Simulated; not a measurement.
**Single-point calculation, with input and output: AlNi₂**

- system: AlNi₂ (P3m1, 12 atoms in the cell)
- method: DFT PBE, scalar-relativistic, plane waves, PAW, no spin polarisation

The structure derives from a Materials Project entry. It belongs to a series of runs on one base structure; here: the crystal opened by +0.50 A across the cut. Figures and captions count atoms from 1; the log counts them from 0 in places.

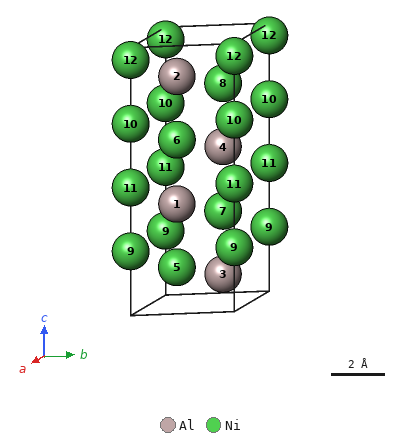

Fig. 1: The input geometry (spheres-only view of the cell of the calculation, set on other vectors, seen slightly off an axis; atoms are numbered from 1 in the order of the input). An atom can appear more than once, as a periodic image.

Results in brief:

| quantity | value |
| --- | --- |
| outcome | converged |
| space group (tolerance 0.01 Å) | P3m1 (156) |
| electrons treated | 156 |
| free energy | −48872.9684 eV |
| Fermi energy | 14.134 eV |
| gap on the k-point mesh | none (metallic) |
| pressure | −4.34 GPa |
| largest force (length of the vector) | 0.934 eV/Å |
| hardware | 2 threads of Intel Xeon @ 2.30GHz (Granite Rapids), 24 GiB of memory available, shared host |
| wall time | 37 s (CPU time 74 s) |
| peak memory | 1.1 GiB |

The run has no spin polarisation, so a magnetic state may lie lower.

Input file:
```yaml
crystal:
  lattice:
    - [-4.0242581518, 0.0, 0.0]
    - [-2.0121290759, -3.4851097908, 0.0]
    - [0.0, 0.0, 10.4416260274]
  atoms:
    - { symbol: Al, position: [0.3333333333, 0.3333333333, 0.6140010686] }
    - { symbol: Al, position: [0.3333333333, 0.3333333333, 0.1379436997] }
    - { symbol: Al, position: [0.6666666667, 0.6666666667, 0.9061453218] }
    - { symbol: Al, position: [0.6666666667, 0.6666666667, 0.4300879529] }
    - { symbol: Ni, position: [0.3333333333, 0.3333333333, 0.8500791761] }
    - { symbol: Ni, position: [0.3333333333, 0.3333333333, 0.3740218072] }
    - { symbol: Ni, position: [0.6666666667, 0.6666666667, 0.6700672143] }
    - { symbol: Ni, position: [0.6666666667, 0.6666666667, 0.1940098454] }
    - { symbol: Ni, position: [0.0, 1.0, 0.7600731952] }
    - { symbol: Ni, position: [0.0, 1.0, 0.2840158263] }
    - { symbol: Ni, position: [1.0, 1.0, 0.5220445107] }
    - { symbol: Ni, position: [1.0, 1.0, 0.0459871418] }
basis:
  ecutwfc: 420
kpoints:
  mp_grid: { grid: [13, 13, 5] }
hamiltonian:
  xc: pbe
scf:
  occupations: { method: gaussian, width: 0.15 }
output:
  forces: true
  stress: true
  eigenvalues: true
  write_density: true
  write_potential: true
  elf: true
  volumetric_format: npy
```

Launched with:
```bash
dft run input.yaml --threads 2 --pin off --max-ram 5120MiB --backend cpu --events-out ev --progress --plain --runs-dir out
```

Output:
```
Engine: dft, x86_64-unknown-linux-gnu
Pseudopotentials: kind: paw
Pseudopotential: Al, paw, valence charge 3, recommended cutoff 420 eV (normal), Al.paw
Pseudopotential: Ni, paw, valence charge 18, recommended cutoff 420 eV (normal), Ni.paw
Functional definition: PBE
  parameter kappa = 0.804
  parameter beta = 0.06672455060314922
  exchange = pbe_x(kappa = kappa, mu = beta*pi^2/3)
  correlation = pbe_c(beta = beta)
Crystal: 12 atoms, lattice volume = 146.444 Å³
Basis set: ecut = 420 eV, 2867 PW (Γ), exchange–correlation on 54×54×144 points (8 copies of the dense FFT grid, shifted against one another)
Bands: 94, of which v1, the nominal top of the filled ones, is band 78 counted from 1 (77 counted from 0)
Symmetry: 6 space group operations
Space group: P3m1 (ITA 156), of the structure as read, at distance tolerance 5.3e-5 Å
k-points: 91 of 845 (time reversal used)
Non-local potential: Al, projectors of the file, l = 0: 2, l = 1: 2, l = 2: 1
Non-local potential: Ni, projectors of the file, l = 0: 3, l = 1: 2, l = 2: 3, l = 3: 1
PAW form: soft (Blöchl's): semilocal exchange-correlation on the pseudo side does not see the compensation charge
PAW one-centre angular grid: Al, 110 points (default); XC on 64 Gauss nodes
PAW one-centre angular grid: Ni, 590 points (default); XC on 64 Gauss nodes
Initial density: superposition of atomic densities (neutral atoms: chi_scale 0, normalization atom), corrected by the library's trained network
Initial wavefunctions: pseudopotential atomic-orbital guess
Functional: x = pbe(κ = 0.804, μ = 0.2195149727645171), c = pbe(β = 0.06672455060314922)
SCF iter   1: F=—  HF=-48872.980893 eV  |F-HF|=—  |Δ(HF+E_count)|=         —  Δρ=1.16e-2  dr2=2.55e-1  ethr=1.77e-3  ⟨swp⟩=5.3  Hψ=31030  notcnv=0  defer=68
preconditioner: auto → Kerker (q_TF=auto, 2.757 Å⁻¹)  [metal: Δε(μ)=0.005 eV  Ē_g=6.398 eV  σ=0.150 eV  W_gap=0.02  n_scr=50 (ndim 8)  ℏωp=29.4 eV  f_vac=0.000  D(μ)=7.13/eV (n_scr^D=50)]
SCF iter   2: F=—  HF=-48872.971772 eV  |F-HF|=—  |Δ(HF+E_count)|=   9.12e-3  Δρ=4.44e-3  dr2=6.28e-2  ethr=1.63e-4  ⟨swp⟩=1.0  Hψ=9919  notcnv=0  defer=73
SCF iter   3: F=—  HF=-48872.969070 eV  |F-HF|=—  |Δ(HF+E_count)|=   2.70e-3  Δρ=9.19e-4  dr2=8.21e-3  ethr=4.03e-5  ⟨swp⟩=1.0  Hψ=7819  notcnv=0  defer=73
SCF iter   4: F=—  HF=-48872.968712 eV  |F-HF|=—  |Δ(HF+E_count)|=   3.58e-4  Δρ=3.83e-4  dr2=7.82e-4  ethr=5.26e-6  ⟨swp⟩=1.5  Hψ=7967  notcnv=0  defer=73
SCF iter   5: F=—  HF=-48872.968648 eV  |F-HF|=—  |Δ(HF+E_count)|=   6.37e-5  Δρ=3.15e-4  dr2=1.69e-4  ethr=5.02e-7  ⟨swp⟩=2.1  Hψ=13329  notcnv=0  defer=73
SCF iter   6: F=—  HF=-48872.968628 eV  |F-HF|=—  |Δ(HF+E_count)|=   2.04e-5  Δρ=7.77e-5  dr2=2.37e-5  ethr=1.08e-7  ⟨swp⟩=2.0  Hψ=10503  notcnv=0  defer=73
SCF iter   7: F=—  HF=-48872.968418 eV  |F-HF|=—  |Δ(HF+E_count)|=   2.10e-4  Δρ=2.40e-5  dr2=1.18e-6  ethr=1.52e-8  ⟨swp⟩=1.4  Hψ=8088  notcnv=0  defer=73
SCF iter   8: F=—  HF=-48872.968418 eV  |F-HF|=—  |Δ(HF+E_count)|=   7.84e-8  Δρ=1.04e-5  dr2=2.38e-7  ethr=7.59e-10  ⟨swp⟩=2.5  Hψ=10631  notcnv=0  defer=73
SCF iter   9: F=-48872.968418 eV  HF=-48872.968418 eV  |F-HF|=2.46e-8  |Δ(HF+E_count)|=   1.90e-8  Δρ=4.23e-6  dr2=2.51e-8  ethr=6.41e-11  ⟨swp⟩=12.0  Hψ=58745  notcnv=0
SCF 1 converged in 9 iterations: F = -48872.968418 eV  dr2 = 2.51e-8
  greatest PAW one-centre occupation: 1.001 electrons in one spin orbital (limit 2), on the Ni atom at site 4 (counted from 0), in its partial waves of l = 1
SCF converged after 9 iterations
Free energy (F): -48872.968418 eV
Harris-Foulkes:  -48872.968418 eV  (|F-HF|=2.46e-8)
Internal energy: -48872.889089 eV  (E = F + TS)
E sigma→0 (E₀):  -48872.928753 eV
Entropy (-TS):   -0.079329 eV (-6.611 meV/atom)
Fermi energy:    14.134465 eV
--- Per-component energies (eV) ---
  E_band       = -2708.695792
  E_kinetic    = 2369.447409
  E_local      = -34837.385412  (includes V_loc(G=0)·N_el)
  E_nonlocal   = 5145.970012
  E_hartree    = 14935.027600
  E_xc         = -839.552319
  E_vxc        = -993.428905  (∫ρ·V_xc dr)
  E_paw        = -14932.039055  (= ΣΔE_a)
  E_vpaw       = -4263.351907  (= ΣTr[D̂ρ^β])
  E_aug_tail   = 0.003943  (compensation charges beyond the density's cutoff)
  E_ewald      = -20714.361268
  E_smearing   = -0.079329  (= −TS)
  E_closure    = -0.000000  (closes the sum)
  Σ components = -48872.968418   (vs F -48872.968418, Δ=0.00e0)
--- Forces (eV/Å), atoms counted from 1 ---
  atom   1  Al     0.00000000    -0.00000000     0.11790055
  atom   2  Al    -0.00000000    -0.00000000    -0.63494069
  atom   3  Al     0.00000000     0.00000000     0.92777305
  atom   4  Al    -0.00000000     0.00000000    -0.08607553
  atom   5  Ni     0.00000000     0.00000000     0.41279926
  atom   6  Ni     0.00000000     0.00000000     0.03324914
  atom   7  Ni    -0.00000000    -0.00000000     0.02716970
  atom   8  Ni     0.00000000    -0.00000000    -0.39642424
  atom   9  Ni     0.00000000    -0.00000000     0.68762362
  atom  10  Ni    -0.00000000    -0.00000000    -0.19345833
  atom  11  Ni     0.00000000     0.00000000     0.03862544
  atom  12  Ni    -0.00000000    -0.00000000    -0.93424406
  max |Σ_I F_I| component: 2.10e-6 eV/Å
--- Stress (GPa, compression-positive) ---
       -2.200055      -0.000000       0.000000
       -0.000000      -2.200055       0.000000
        0.000000       0.000000      -8.629587
  P = ⅓ Tr σ = -4.3432 GPa (-43.432 kbar)
--- Band table (eV; the first three rows and the last of 91) ---
  k-point 0: bands = ["-89.0155", "-88.9168", "-88.8876", "-88.8108", "-88.7304", "-88.6990", "-88.6849", "-88.6468", "-49.4268", "-49.4268", "-49.4187", "-49.3593", "-49.3236", "-49.3176", "-49.3176", "-49.2925", "-49.2925", "-49.2399", "-49.2399", "-49.1963", "-49.1699", "-49.1699", "-49.1571", "-49.1046", "-49.0980", "-49.0969", "-49.0969", "-49.0584", "-49.0584", "-49.0541", "-49.0371", "-49.0371", "3.9995", "5.4568", "5.6646", "8.8066", "9.2262", "10.4993", "10.4993", "10.6755", "10.7348", "10.7348", "10.8569", "10.8569", "11.2434", "11.2434", "11.3328", "11.4605", "11.4605", "11.5489", "11.5489", "11.7084", "11.7084", "11.8681", "11.8938", "11.8938", "12.6136", "12.7087", "12.7087", "12.7325", "12.7325", "12.7712", "12.8965", "12.9182", "12.9182", "13.0300", "13.1531", "13.1531", "13.4584", "13.4584", "13.4862", "13.4862", "13.5447", "13.5447", "13.6476", "13.6476", "14.5339", "17.4020", "17.4133", "17.4133", "17.9537", "17.9537", "18.4234", "18.4234", "18.5483", "18.5483", "18.7897", "18.9072", "18.9861", "18.9861", "19.0608", "19.8118", "20.0275", "20.0275"]
  k-point 1: bands = ["-89.0155", "-88.9168", "-88.8876", "-88.8108", "-88.7304", "-88.6990", "-88.6849", "-88.6468", "-49.4268", "-49.4268", "-49.4187", "-49.3593", "-49.3236", "-49.3176", "-49.3176", "-49.2925", "-49.2925", "-49.2399", "-49.2399", "-49.1963", "-49.1699", "-49.1699", "-49.1572", "-49.1047", "-49.0977", "-49.0969", "-49.0969", "-49.0584", "-49.0584", "-49.0542", "-49.0371", "-49.0371", "4.0361", "5.0998", "6.1303", "8.2556", "9.6909", "10.5005", "10.5005", "10.6316", "10.7303", "10.7303", "10.8680", "10.8680", "11.2107", "11.2107", "11.3511", "11.4777", "11.4777", "11.5664", "11.5664", "11.7050", "11.7050", "11.8084", "11.8942", "11.8942", "12.6611", "12.6985", "12.6985", "12.7126", "12.7126", "12.7809", "12.8970", "12.9507", "12.9507", "13.0554", "13.1353", "13.1353", "13.4762", "13.4762", "13.4865", "13.4865", "13.5447", "13.5447", "13.6382", "13.6382", "14.6466", "16.7551", "17.4501", "17.4501", "17.9626", "17.9626", "18.3026", "18.3026", "18.4630", "18.4630", "18.7346", "19.0330", "19.1559", "19.1559", "19.4643", "20.0886", "20.2429", "20.2429"]
  k-point 2: bands = ["-89.0155", "-88.9168", "-88.8876", "-88.8108", "-88.7304", "-88.6990", "-88.6849", "-88.6468", "-49.4268", "-49.4268", "-49.4187", "-49.3593", "-49.3236", "-49.3176", "-49.3176", "-49.2925", "-49.2925", "-49.2399", "-49.2399", "-49.1963", "-49.1699", "-49.1699", "-49.1573", "-49.1048", "-49.0974", "-49.0969", "-49.0969", "-49.0584", "-49.0584", "-49.0544", "-49.0371", "-49.0371", "4.1129", "4.8170", "6.7520", "7.5431", "10.1551", "10.4874", "10.5024", "10.5024", "10.7237", "10.7237", "10.8874", "10.8874", "11.1648", "11.1648", "11.3954", "11.4920", "11.4920", "11.6025", "11.6025", "11.6964", "11.6964", "11.7030", "11.8946", "11.8946", "12.6811", "12.6811", "12.6883", "12.6883", "12.7346", "12.7930", "12.9050", "13.0111", "13.0111", "13.0883", "13.0926", "13.0926", "13.4844", "13.4844", "13.5130", "13.5130", "13.5428", "13.5428", "13.6182", "13.6182", "15.0193", "15.8408", "17.5288", "17.5288", "17.9589", "17.9589", "18.1545", "18.1545", "18.3493", "18.3493", "18.7284", "19.0252", "19.4531", "19.4531", "19.7910", "20.0352", "20.0352", "20.1135"]
  k-point 90: bands = ["-89.0154", "-88.9165", "-88.8874", "-88.8103", "-88.7296", "-88.6991", "-88.6856", "-88.6477", "-49.4279", "-49.4276", "-49.4197", "-49.3604", "-49.3251", "-49.3198", "-49.3159", "-49.2948", "-49.2904", "-49.2426", "-49.2405", "-49.1991", "-49.1735", "-49.1672", "-49.1501", "-49.1105", "-49.0973", "-49.0968", "-49.0965", "-49.0586", "-49.0576", "-49.0490", "-49.0363", "-49.0353", "7.2760", "7.8226", "7.9336", "8.4276", "8.6300", "9.2287", "9.4930", "9.7711", "9.9889", "10.2256", "10.4480", "10.7503", "11.3616", "11.4063", "11.4585", "11.5628", "11.6139", "11.7044", "11.9068", "11.9105", "11.9466", "12.0143", "12.0572", "12.0874", "12.1046", "12.1847", "12.3024", "12.3238", "12.4023", "12.4358", "12.5430", "12.5654", "12.6525", "12.7165", "12.8316", "12.8968", "13.2912", "13.3305", "13.3491", "13.3808", "13.4783", "13.4954", "13.5370", "13.5769", "13.6267", "13.7266", "14.0082", "14.2066", "14.3547", "14.5283", "14.6635", "14.9018", "17.7212", "18.1554", "18.6404", "19.1286", "19.4658", "20.2338", "21.5235", "21.5499", "22.0420", "22.0906"]
```

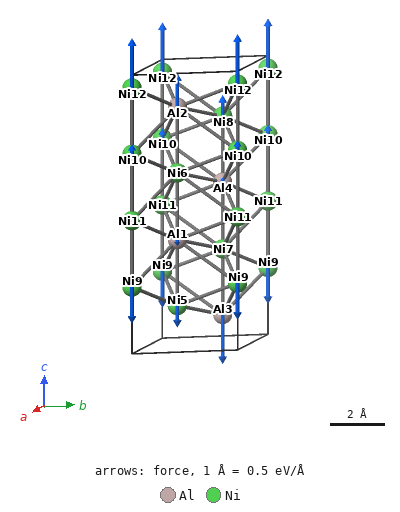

Fig. 2: Forces on the atoms as blue arrows (ball-and-stick view of the cell of the calculation, set on other vectors, seen slightly off an axis; atoms are numbered from 1 in the order of the input); the smallest are left out. The largest act on Ni12 (0.93 eV/Å); Al3 (0.93 eV/Å); Ni9 (0.69 eV/Å); Al2 (0.63 eV/Å), among others. The geometry is not a stationary point of this energy.

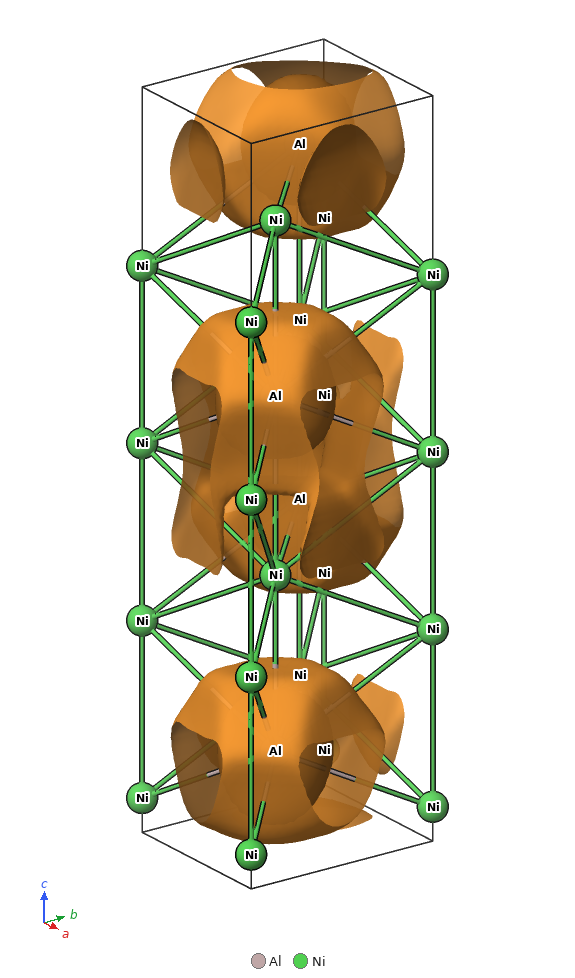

Fig. 3: Isosurface of the ELF at 0.4 (orange), seen slightly off an axis. Core shells and regions of very low density are left out. Sticks mark near contacts. The outline is the cell set on symmetry axes. Values along the shortest contacts: Al–Ni (2.40 Å): the ELF is about 0.40 at the midpoint, which marks metallic bonding. Ni–Ni (2.49 Å): the ELF is about 0.25 at the midpoint; no localised pair between them. The fields are those of the smooth PAW valence density.

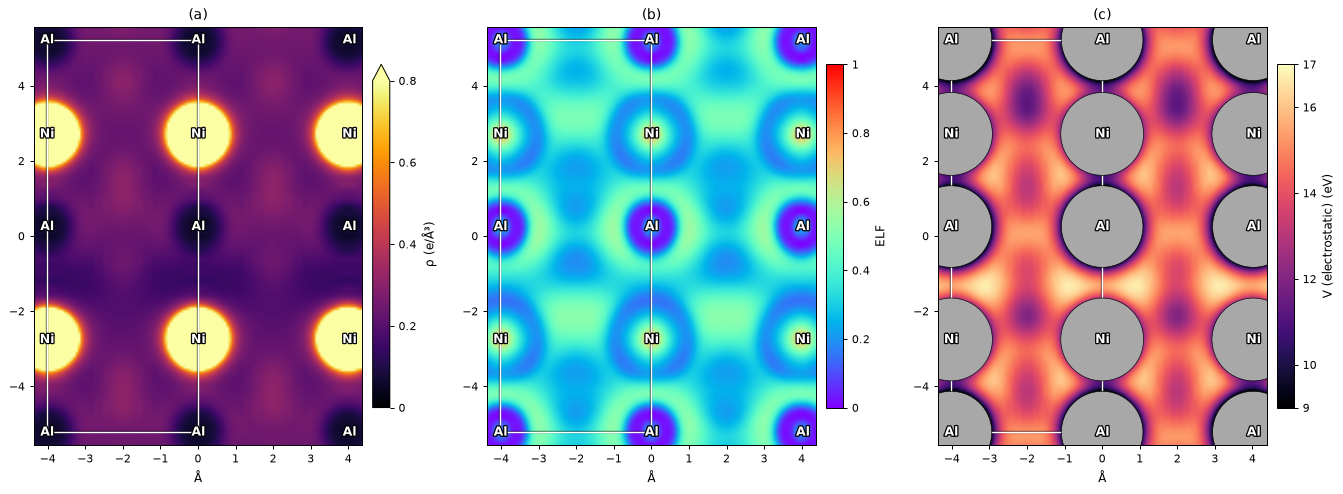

Fig. 4: (a) valence electron density; (b) ELF; (c) electrostatic potential energy of an electron on the (010) plane of the conventional cell. Grey discs, where drawn, cover atomic cores. Atoms in the plane: Al and Ni. Al–Ni (2.51 Å): ρ at the midpoint is about 0.29 e/Å³; the ELF is about 0.40 at the midpoint, which marks nearly free electrons, as in a simple metal. Away from the nuclei the density in this plane falls to 0.13 e/Å³ at its lowest. The strong features right at Ni lie inside the PAW spheres (semicore, d or f shells) and say nothing about bonding. Outside the cores the potential energy rises away from the atoms and is highest about 1.7 Å from the nearest atoms; outside the discs it spans about 8 eV, and its zero is arbitrary.
